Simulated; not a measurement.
**SiNi: relaxing cell and atoms and phonons**

The task, for SiNi: 2 runs in a chain (relaxing cell and atoms and phonons).

Method: DFT PBE, scalar-relativistic, plane waves, PAW.

## 1. The starting structure

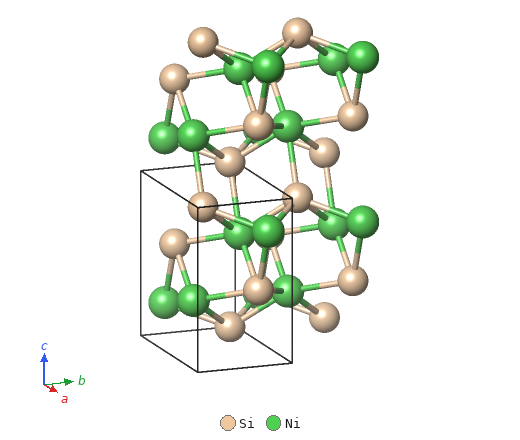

The starting structure, seen slightly off an axis (silicon light orange, nickel green). 1×2×2 cells are drawn.

Coordinates:

```cif
data_structure
_symmetry_space_group_name_H-M 'P 1'
_symmetry_Int_Tables_number 1
_cell_length_a 5.1731
_cell_length_b 3.3381
_cell_length_c 5.6049
_cell_angle_alpha 90.000
_cell_angle_beta 90.000
_cell_angle_gamma 90.000
_cell_volume 96.79
loop_
_atom_site_label
_atom_site_type_symbol
_atom_site_fract_x
_atom_site_fract_y
_atom_site_fract_z
_atom_site_occupancy
Si1 Si 0.32128 0.75000 0.08250 1
Si2 Si 0.17872 0.25000 0.58250 1
Si3 Si 0.82128 0.75000 0.41750 1
Si4 Si 0.67872 0.25000 0.91750 1
Ni1 Ni 0.00779 0.25000 0.18752 1
Ni2 Ni 0.49221 0.75000 0.68752 1
Ni3 Ni 0.50779 0.25000 0.31248 1
Ni4 Ni 0.99221 0.75000 0.81248 1
```

The structure rests on an entry of the Crystallography Open Database; cell or positions may have been set otherwise for this series.

## 2. Relaxing cell and atoms: SiNi, no spin

Contents of input.yaml:

```yaml
crystal:
  lattice:
    - [5.1731, 0.0, 0.0]
    - [0.0, 3.3381, 0.0]
    - [0.0, 0.0, 5.6049]
  atoms:
    - { symbol: Si, position: [0.32128, 0.75, 0.0825] }
    - { symbol: Si, position: [0.17872, 0.25, 0.5825] }
    - { symbol: Si, position: [0.82128, 0.75, 0.4175] }
    - { symbol: Si, position: [0.67872, 0.25, 0.9175] }
    - { symbol: Ni, position: [0.00779, 0.25, 0.18752] }
    - { symbol: Ni, position: [0.49221, 0.75, 0.68752] }
    - { symbol: Ni, position: [0.50779, 0.25, 0.31248] }
    - { symbol: Ni, position: [0.99221, 0.75, 0.81248] }
scf:
  occupations: { method: methfessel_paxton, width: 0.1 }
output:
  forces: true
  stress: true
  eigenvalues: true
  write_density: true
  write_potential: true
  elf: true
  volumetric_format: npy
kpoints:
  mp_grid: { grid: [8, 10, 6] }
hamiltonian:
  xc: pbe
relax:
  f_tol: 0.002
  adjacent_minimum: "off"
  cell: { stress_tol: 0.05 }
```

Launch:

```
> dft run input.yaml --threads 4 --pin off --max-ram 12288MiB --backend cpu --events-out ev --progress --plain --runs-dir out
```

What it wrote:

```text
Warning: RAYON_NUM_THREADS=4 ignored (pool sized by the plan → 4); use --threads N
Engine: dft, x86_64-unknown-linux-gnu
Pseudopotentials: kind: paw
Pseudopotential: Si, paw, valence charge 4, recommended cutoff 420 eV (normal), Si.paw
Pseudopotential: Ni, paw, valence charge 18, recommended cutoff 420 eV (normal), Ni.paw
Functional definition: PBE
  parameter kappa = 0.804
  parameter beta = 0.06672455060314922
  exchange = pbe_x(kappa = kappa, mu = beta*pi^2/3)
  correlation = pbe_c(beta = beta)
Crystal: 8 atoms, lattice volume = 96.787 Å³
Basis set: ecut = 420 eV, 1905 PW (Γ), exchange–correlation on 72×48×80 points (8 copies of the dense FFT grid, shifted against one another)
Bands: 53, of which v1, the nominal top of the filled ones, is band 44 counted from 1 (43 counted from 0)
Symmetry: 8 space group operations
Space group: Pnma (ITA 62), of the structure as read, at distance tolerance 4.6e-5 Å
k-points: 120 of 480
Non-local potential: Si, projectors of the file, l = 0: 2, l = 1: 2, l = 2: 2
Non-local potential: Ni, projectors of the file, l = 0: 3, l = 1: 2, l = 2: 3, l = 3: 1
PAW form: soft (Blöchl's): semilocal exchange-correlation on the pseudo side does not see the compensation charge
PAW one-centre angular grid: Si, 110 points (default); XC on 64 Gauss nodes
PAW one-centre angular grid: Ni, 590 points (default); XC on 64 Gauss nodes
Initial density: superposition of atomic densities (neutral atoms: chi_scale 0, normalization atom), corrected by the library's trained network
Initial wavefunctions: pseudopotential atomic-orbital guess
Functional: x = pbe(κ = 0.804, μ = 0.2195149727645171), c = pbe(β = 0.06672455060314922)
SCF iter   1: F=—  HF=-25906.148450 eV  |F-HF|=—  |Δ(HF+E_count)|=         —  Δρ=3.16e-3  dr2=2.35e-3  ethr=1.77e-3  ⟨swp⟩=7.0  Hψ=24643  notcnv=0  defer=15
preconditioner: auto → Kerker (q_TF=auto, 2.685 Å⁻¹)  [metal: Δε(μ)=0.005 eV  Ē_g=7.061 eV  σ=0.100 eV  W_gap=0.04  n_scr=38 (ndim 8)  ℏωp=28.2 eV  f_vac=0.000  D(μ)=2.20/eV (n_scr^D=10)]
SCF iter   2: F=—  HF=-25906.148819 eV  |F-HF|=—  |Δ(HF+E_count)|=   3.69e-4  S|Δr|=    0.00e0  Δρ=1.85e-3  dr2=1.24e-3  ethr=2.67e-6  ⟨swp⟩=2.0  Hψ=12526  notcnv=0  defer=19
SCF iter   3: F=—  HF=-25906.148971 eV  |F-HF|=—  |Δ(HF+E_count)|=   1.51e-4  S|Δr|=    0.00e0  Δρ=5.90e-4  dr2=1.78e-4  ethr=1.41e-6  ⟨swp⟩=2.5  Hψ=9025  notcnv=0  defer=19
SCF iter   4: F=—  HF=-25906.148975 eV  |F-HF|=—  |Δ(HF+E_count)|=   4.13e-6  S|Δr|=    0.00e0  Δρ=1.54e-4  dr2=1.86e-5  ethr=2.02e-7  ⟨swp⟩=2.1  Hψ=8996  notcnv=0  defer=19
SCF iter   5: F=—  HF=-25906.148972 eV  |F-HF|=—  |Δ(HF+E_count)|=   2.76e-6  S|Δr|=    0.00e0  Δρ=7.44e-5  dr2=3.95e-6  ethr=2.11e-8  ⟨swp⟩=2.6  Hψ=9279  notcnv=0  defer=19
SCF iter   6: F=-25906.148972 eV  HF=-25906.148972 eV  |F-HF|=1.85e-8  |Δ(HF+E_count)|=   5.29e-7  S|Δr|=    0.00e0  Δρ=7.21e-6  dr2=3.17e-8  ethr=1.14e-10  ⟨swp⟩=11.8  Hψ=48974  notcnv=0
SCF 1 converged in 6 iterations: F = -25906.148972 eV  dr2 = 3.17e-8
relax step   1: F+E_penalty+E_count = -25906.14897172 eV  Δ(F+E_penalty+E_count) = +0.000e0 eV  max|allowed force component| = 3.079e-2 eV/Å  Δτ_max = 0.0000 Å  P = +1.767 GPa  Ω = 96.787 Å³  (6 SCF iters, dr2 threshold 1.00e-7 eV, accepted)
Crystal: 8 atoms, lattice volume = 97.350 Å³
Initial density: handed on by an earlier stage of this run
Initial wavefunctions: those handed on with the density
iter 1 solved again at ethr=4.74e-7 eV; its pass at ethr=3.10e-3 eV (dr2=4.17e-4 eV) is discarded
SCF iter   1: F=—  HF=-25906.155028 eV  |F-HF|=—  |Δ(HF+E_count)|=         —  Δρ=7.32e-4  dr2=3.06e-4  ethr=4.74e-7  ⟨swp⟩=2.6  Hψ=29433  notcnv=0
preconditioner: auto → Kerker (q_TF=auto, 2.683 Å⁻¹)  [metal: Δε(μ)=0.022 eV  Ē_g=7.026 eV  σ=0.100 eV  W_gap=0.19  n_scr=38 (ndim 8)  ℏωp=28.2 eV  f_vac=0.000  D(μ)=1.94/eV (n_scr^D=10)]
SCF iter   2: F=—  HF=-25906.154978 eV  |F-HF|=—  |Δ(HF+E_count)|=   4.96e-5  S|Δr|=    0.00e0  Δρ=3.34e-4  dr2=9.29e-5  ethr=3.47e-7  ⟨swp⟩=1.0  Hψ=6360  notcnv=0
SCF iter   3: F=—  HF=-25906.154958 eV  |F-HF|=—  |Δ(HF+E_count)|=   2.04e-5  S|Δr|=    0.00e0  Δρ=1.20e-4  dr2=1.40e-5  ethr=1.06e-7  ⟨swp⟩=2.6  Hψ=9750  notcnv=0
SCF iter   4: F=—  HF=-25906.154954 eV  |F-HF|=—  |Δ(HF+E_count)|=   3.64e-6  S|Δr|=    0.00e0  Δρ=5.45e-5  dr2=2.73e-6  ethr=1.59e-8  ⟨swp⟩=2.0  Hψ=9461  notcnv=0
SCF iter   5: F=-25906.154954 eV  HF=-25906.154954 eV  |F-HF|=8.20e-9  |Δ(HF+E_count)|=   2.65e-7  S|Δr|=    0.00e0  Δρ=6.44e-6  dr2=3.86e-8  ethr=9.09e-10  ⟨swp⟩=10.0  Hψ=47650  notcnv=0
SCF 2 converged in 5 iterations: F = -25906.154954 eV  dr2 = 3.86e-8
  Residual-converged pass: ⟨swp⟩=1.0  Hψ=6851  notcnv=0  max |occ|·‖R‖ = 7.0e-9 eV (tolerance 1.0e-8 eV)  dr2=3.86e-8  dr2_onsite=3.81e-8  max |Δocc| = 1.9e-10
relax step   2: F+E_penalty+E_count = -25906.15495406 eV  Δ(F+E_penalty+E_count) = -5.982e-3 eV  max|allowed force component| = 2.237e-2 eV/Å  Δτ_max = 0.0024 Å  P = +0.745 GPa  Ω = 97.350 Å³  energy of the carried Pulay correction = -1.689e-4 eV  (5 SCF iters, dr2 threshold 8.00e-7 eV, accepted)
Crystal: 8 atoms, lattice volume = 97.873 Å³
Basis set: ecut = 420 eV, 1909 PW (Γ), exchange–correlation on 72×48×80 points (8 copies of the dense FFT grid, shifted against one another)
iter 1 solved again at ethr=7.59e-7 eV; its pass at ethr=3.10e-3 eV (dr2=6.68e-4 eV) is discarded
SCF iter   1: F=—  HF=-25906.157571 eV  |F-HF|=—  |Δ(HF+E_count)|=         —  Δρ=1.19e-3  dr2=6.83e-4  ethr=7.59e-7  ⟨swp⟩=2.5  Hψ=32865  notcnv=0
preconditioner: auto → Kerker (q_TF=auto, 2.680 Å⁻¹)  [metal: Δε(μ)=0.024 eV  Ē_g=6.986 eV  σ=0.100 eV  W_gap=0.20  n_scr=34 (ndim 8)  ℏωp=28.1 eV  f_vac=0.000  D(μ)=1.53/eV (n_scr^D=8)]
SCF iter   2: F=—  HF=-25906.157464 eV  |F-HF|=—  |Δ(HF+E_count)|=   1.07e-4  S|Δr|=    0.00e0  Δρ=6.10e-4  dr2=2.38e-4  ethr=7.59e-7  ⟨swp⟩=1.0  Hψ=6360  notcnv=0
SCF iter   3: F=—  HF=-25906.157419 eV  |F-HF|=—  |Δ(HF+E_count)|=   4.49e-5  S|Δr|=    0.00e0  Δρ=1.37e-4  dr2=1.77e-5  ethr=2.70e-7  ⟨swp⟩=2.6  Hψ=9692  notcnv=0
SCF iter   4: F=—  HF=-25906.157415 eV  |F-HF|=—  |Δ(HF+E_count)|=   3.85e-6  S|Δr|=    0.00e0  Δρ=7.03e-5  dr2=3.83e-6  ethr=2.01e-8  ⟨swp⟩=2.0  Hψ=9553  notcnv=0
SCF iter   5: F=-25906.157415 eV  HF=-25906.157415 eV  |F-HF|=2.04e-9  |Δ(HF+E_count)|=   4.88e-7  S|Δr|=    0.00e0  Δρ=1.05e-5  dr2=9.45e-8  ethr=9.09e-10  ⟨swp⟩=8.0  Hψ=46680  notcnv=0
SCF 3 converged in 5 iterations: F = -25906.157415 eV  dr2 = 9.45e-8
relax step   3: F+E_penalty+E_count = -25906.15741477 eV  Δ(F+E_penalty+E_count) = -2.461e-3 eV  max|allowed force component| = 9.199e-3 eV/Å  Δτ_max = 0.0074 Å  P = -0.205 GPa  Ω = 97.873 Å³  energy of the carried Pulay correction = -3.253e-4 eV  (5 SCF iters, dr2 threshold 8.00e-7 eV, accepted)
[... 9 lines left out ...]
relax step   4: F+E_penalty+E_count = -25906.15765229 eV  Δ(F+E_penalty+E_count) = -2.375e-4 eV  max|allowed force component| = 3.730e-3 eV/Å  Δτ_max = 0.0016 Å  P = -0.027 GPa  Ω = 97.781 Å³  energy of the carried Pulay correction = -2.978e-4 eV  (4 SCF iters, dr2 threshold 3.10e-7 eV, accepted)
[... 7 lines left out ...]
relax step   5: F+E_penalty+E_count = -25906.15767988 eV  Δ(F+E_penalty+E_count) = -2.759e-5 eV  max|allowed force component| = 2.027e-3 eV/Å  Δτ_max = 0.0005 Å  P = -0.010 GPa  Ω = 97.768 Å³  energy of the carried Pulay correction = -2.939e-4 eV  (3 SCF iters, dr2 threshold 2.61e-8 eV, accepted)
[... 9 lines left out ...]
relax step   6: F+E_penalty+E_count = -25906.15768308 eV  Δ(F+E_penalty+E_count) = -3.195e-6 eV  max|allowed force component| = 4.249e-4 eV/Å  Δτ_max = 0.0004 Å  P = -0.001 GPa  Ω = 97.763 Å³  energy of the carried Pulay correction = -2.923e-4 eV  (5 SCF iters, accepted)
Initial wavefunctions: pseudopotential atomic-orbital guess (no wavefunctions were taken with the density)
iter 1 solved again at ethr=5.57e-7 eV; its pass at ethr=3.10e-3 eV (dr2=4.90e-4 eV) is discarded
SCF iter   1: F=—  HF=-25906.157636 eV  |F-HF|=—  |Δ(HF+E_count)|=         —  Δρ=3.23e-4  dr2=2.13e-6  ethr=5.57e-7  ⟨swp⟩=3.0  Hψ=38527  notcnv=0
SCF iter   2: F=—  HF=-25906.157893 eV  |F-HF|=—  |Δ(HF+E_count)|=   2.56e-4  S|Δr|=    0.00e0  Δρ=1.64e-4  dr2=5.50e-7  ethr=2.42e-9  ⟨swp⟩=2.0  Hψ=11020  notcnv=0
SCF iter   3: F=—  HF=-25906.157976 eV  |F-HF|=—  |Δ(HF+E_count)|=   8.31e-5  S|Δr|=    0.00e0  Δρ=2.67e-6  dr2=2.64e-9  ethr=6.25e-10  ⟨swp⟩=1.0  Hψ=6360  notcnv=0
SCF iter   4: F=-25906.157976 eV  HF=-25906.157976 eV  |F-HF|=1.09e-11  |Δ(HF+E_count)|=   4.16e-9  S|Δr|=    0.00e0  Δρ=4.18e-7  dr2=7.02e-11  ethr=1.00e-12  ⟨swp⟩=6.1  Hψ=40213  notcnv=0
SCF 7 converged in 4 iterations: F = -25906.157976 eV  dr2 = 7.02e-11
relax step   7: F+E_penalty+E_count = -25906.15797583 eV  Δ(F+E_penalty+E_count) = -2.928e-4 eV  max|allowed force component| = 4.146e-4 eV/Å  Δτ_max = 0.0000 Å  P = +0.001 GPa  Ω = 97.763 Å³  stress off target by 4.05e-3 GPa  SCF on the basis re-selected at this cell (its energy is not comparable with the rows above)  (4 SCF iters)
basis re-selected at this cell: Δ(F+E_penalty+E_count) = -2.928e-4 eV, ΔP = +0.002 GPa vs the last step (what re-selecting the basis moved, of the pressure what is left beyond the Pulay correction that the steps carried, after the strain that the cell walked since its last selection, with what the two solves' SCF thresholds leave and, on support functions, any second-order correction that the steps lacked; it is no measure of the basis error at this ecutwfc). This SCF's stress stands 4.05e-3 GPa from its target on what of the cell is left free (relax.cell.stress_tol is 5.00e-2 GPa) and its largest allowed force component is 4.15e-4 eV/Å (relax.f_tol is 2.00e-3 eV/Å): within both
SCF converged after 4 iterations
Stability not checked: this state was not tested for a lower state beside it, because cold or Methfessel-Paxton smearing, or corrected tetrahedra, fill the levels in a way that the test cannot read (fill_not_monotonic; see scf.lower_state_search)
Free energy (F): -25906.157976 eV
Harris-Foulkes:  -25906.157976 eV  (|F-HF|=1.09e-11)
Internal energy: -25906.158584 eV  (E = F + TS)
E sigma→0 (E₀):  -25906.158128 eV
Entropy (-TS):   0.000608 eV (0.076 meV/atom)
Fermi energy:    14.534397 eV
--- Per-component energies (eV) ---
  E_band       = -1315.988434
  E_kinetic    = 1308.954272
  E_local      = -17897.963459  (includes V_loc(G=0)·N_el)
  E_nonlocal   = 2636.294400
  E_hartree    = 7691.503276
  E_xc         = -568.777846
  E_vxc        = -636.428211  (∫ρ·V_xc dr)
  E_paw        = -8568.503169  (= ΣΔE_a)
  E_vpaw       = -2109.853383  (= ΣTr[D̂ρ^β])
  E_aug_tail   = 0.002228  (compensation charges beyond the density's cutoff)
  E_ewald      = -10507.668285
  E_smearing   = 0.000608  (= −TS)
  E_closure    = -0.000000  (closes the sum)
  Σ components = -25906.157976   (vs F -25906.157976, Δ=0.00e0)
--- Forces (eV/Å), atoms counted from 1 ---
  atom   1  Si    -0.00016550    -0.00000000    -0.00016683
  atom   2  Si     0.00016550     0.00000000    -0.00016683
  atom   3  Si    -0.00016550    -0.00000000     0.00016683
  atom   4  Si     0.00016550     0.00000000     0.00016683
  atom   5  Ni     0.00041465     0.00000000    -0.00000528
  atom   6  Ni    -0.00041465    -0.00000000    -0.00000528
  atom   7  Ni     0.00041465     0.00000000     0.00000528
  atom   8  Ni    -0.00041465    -0.00000000     0.00000528
  max |Σ_I F_I| component: 0.00e0 eV/Å
--- Stress (GPa, compression-positive) ---
       -0.001139       0.000000      -0.000000
        0.000000       0.004049      -0.000000
       -0.000000      -0.000000       0.000268
  P = ⅓ Tr σ = 0.0011 GPa (0.011 kbar)
--- Band table (eV; the first three rows and the last of 120) ---
  k-point 0: bands = ["-89.3490", "-89.3456", "-89.3446", "-89.3412", "-49.8089", "-49.8045", "-49.7870", "-49.7794", "-49.7485", "-49.7483", "-49.7314", "-49.7263", "-49.7163", "-49.7113", "-49.7033", "-49.7001", "1.5948", "4.9326", "6.1967", "6.7921", "8.0611", "8.5530", "10.2070", "10.5685", "10.6534", "10.7147", "10.7333", "10.7599", "10.9707", "11.2588", "11.4744", "11.5827", "11.7661", "11.9319", "12.1780", "12.2468", "12.3463", "12.4243", "12.4777", "12.6278", "12.7230", "13.3878", "13.4188", "13.6208", "15.1674", "15.7969", "17.8338", "18.3537", "18.5612", "19.0579", "19.3454", "20.5451", "20.8028"]
  k-point 1: bands = ["-89.3489", "-89.3462", "-89.3440", "-89.3414", "-49.8086", "-49.8048", "-49.7865", "-49.7799", "-49.7485", "-49.7483", "-49.7311", "-49.7268", "-49.7159", "-49.7115", "-49.7031", "-49.7003", "1.7204", "4.3771", "6.5751", "6.8503", "7.9856", "8.9308", "9.8315", "10.5100", "10.5816", "10.6109", "10.6810", "10.9759", "10.9950", "11.3111", "11.4835", "11.5283", "11.8704", "11.9907", "12.1582", "12.1813", "12.1820", "12.3994", "12.4148", "12.6165", "12.9282", "13.2799", "13.6190", "13.7966", "15.3671", "16.1386", "17.2936", "18.4461", "18.6277", "18.7410", "18.9400", "20.5419", "20.9709"]
  k-point 2: bands = ["-89.3485", "-89.3471", "-89.3431", "-89.3417", "-49.8078", "-49.8056", "-49.7851", "-49.7813", "-49.7485", "-49.7484", "-49.7304", "-49.7279", "-49.7147", "-49.7123", "-49.7025", "-49.7009", "2.0923", "3.4894", "7.0096", "7.0735", "7.8713", "8.9696", "9.6735", "10.3484", "10.6438", "10.7154", "10.7475", "10.9816", "11.2085", "11.4323", "11.4441", "11.5437", "11.7783", "11.7934", "11.9976", "12.0348", "12.2083", "12.4319", "12.5740", "12.6011", "12.9927", "13.1594", "13.7571", "14.5582", "15.2707", "16.3914", "16.9299", "17.8462", "18.5879", "18.8290", "19.4027", "20.4806", "20.7771"]
  k-point 119: bands = ["-89.3450", "-89.3450", "-89.3450", "-89.3450", "-49.7964", "-49.7964", "-49.7964", "-49.7964", "-49.7270", "-49.7270", "-49.7270", "-49.7270", "-49.7205", "-49.7205", "-49.7205", "-49.7205", "5.9564", "5.9564", "5.9564", "5.9564", "8.0786", "8.0786", "8.0786", "8.0786", "10.8910", "10.8910", "10.8910", "10.8910", "11.2987", "11.2987", "11.2987", "11.2987", "11.9952", "11.9952", "11.9952", "11.9952", "12.4039", "12.4039", "12.4039", "12.4039", "12.6896", "12.6896", "12.6896", "12.6896", "17.0440", "17.0440", "17.0440", "17.0440", "18.0198", "18.0198", "18.0198", "18.0198", "20.4791"]
--- Relaxed structure (6 steps of the walk, 6 accepted, 1 SCFs on fresh bases) ---
  F+E_penalty+E_count = -25906.15797583 eV   max|allowed force component| = 4.146e-4 eV/Å   (the final SCF, on the basis selected at the relaxed cell)
  cell:  # Å, volume = 97.7627 Å³
    - [5.151265777535219, 4.848507643486349e-34, 4.559054993818086e-19]
    - [1.7284160778418165e-34, 3.377140323326979, 1.4002335095853445e-33]
    - [4.939600497738491e-19, 2.3510885826892234e-33, 5.619658337497958]
  atoms:
    - { symbol: Si, position: [0.3213379930880432, 0.7499999999999999, 0.08415870784034392] }
    - { symbol: Si, position: [0.1786620069119567, 0.24999999999999997, 0.5841587078403438] }
    - { symbol: Si, position: [0.8213379930880431, 0.7499999999999999, 0.41584129215965593] }
    - { symbol: Si, position: [0.6786620069119566, 0.24999999999999997, 0.9158412921596558] }
    - { symbol: Ni, position: [0.00828302561993307, 0.24999999999999997, 0.18849037658871456] }
    - { symbol: Ni, position: [0.4917169743800669, 0.7499999999999999, 0.6884903765887145] }
    - { symbol: Ni, position: [0.5082830256199329, 0.24999999999999997, 0.3115096234112853] }
    - { symbol: Ni, position: [0.9917169743800668, 0.7499999999999999, 0.8115096234112853] }
```

It took 87 s on 4 threads of Intel Xeon at 2.70GHz, shared host; peak memory 0.81 GiB.

The steps of the relaxation:

```csv
step,energy from step 1 (eV/cell),largest force component (eV/Å),pressure (GPa),volume (Å³)
1,0.0000,0.0308,1.77,96.79
2,-0.0060,0.0224,0.74,97.35
3,-0.0084,0.0092,-0.20,97.87
4,-0.0087,0.0037,-0.03,97.78
5,-0.0087,0.0020,-0.01,97.77
6,-0.0087,0.0004,0.00,97.76
7,-0.0090,0.0004,0.00,97.76
```

Step 1 is the start. Step 7 repeats the geometry before it on a plane-wave basis chosen anew for that cell, so its energy need not be comparable with the rows above.

|  | before | after | change |
| --- | --- | --- | --- |
| a (Å) | 5.173 | 5.151 | -0.4 % |
| b (Å) | 3.338 | 3.377 | +1.2 % |
| c (Å) | 5.605 | 5.620 | +0.3 % |
| volume (Å³/atom) | 12.10 | 12.22 | +1.0 % |
| shortest distance (Å) | 2.278 | 2.287 | +0.4 % |
| space group (0.01 Å) | Pnma | Pnma | same |

Forces and stress were held to the start's 8 operations: a distortion of lower symmetry was not tested.

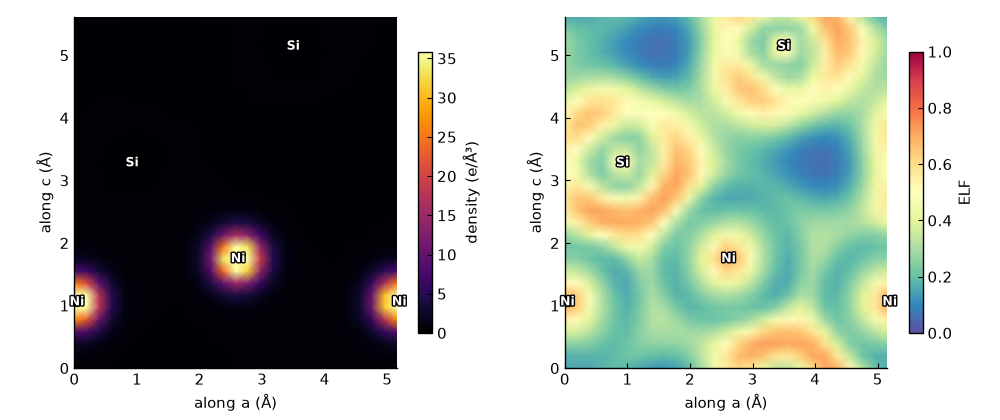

Density (left) and ELF (right) in a lattice plane of the grid's cell (edges 5.15 and 5.62 Å, at 0.250 of the third edge), which holds Si and Ni. Only atoms in the plane are labelled; the density scale stops at 35.86 e/Å³. Both are smooth fields of the valence electrons: close to the nuclei they are not physical.

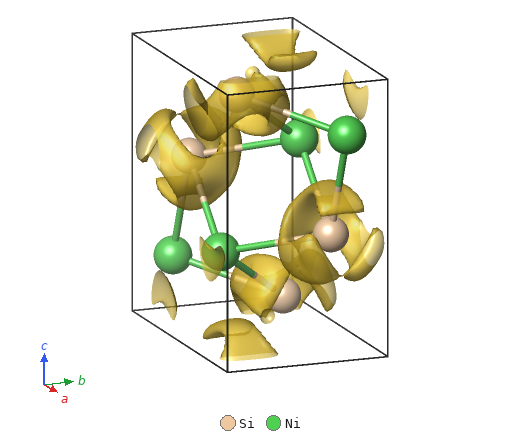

Surface of ELF = 0.66, drawn in one cell.

Outside the cores ELF peaks at 0.77 on the Si–Ni line, 0.9 Å from Si; 0.72 beside Si, off the lines to its neighbours, 0.9 Å from Si.

(Continued in part 2 of 2.)
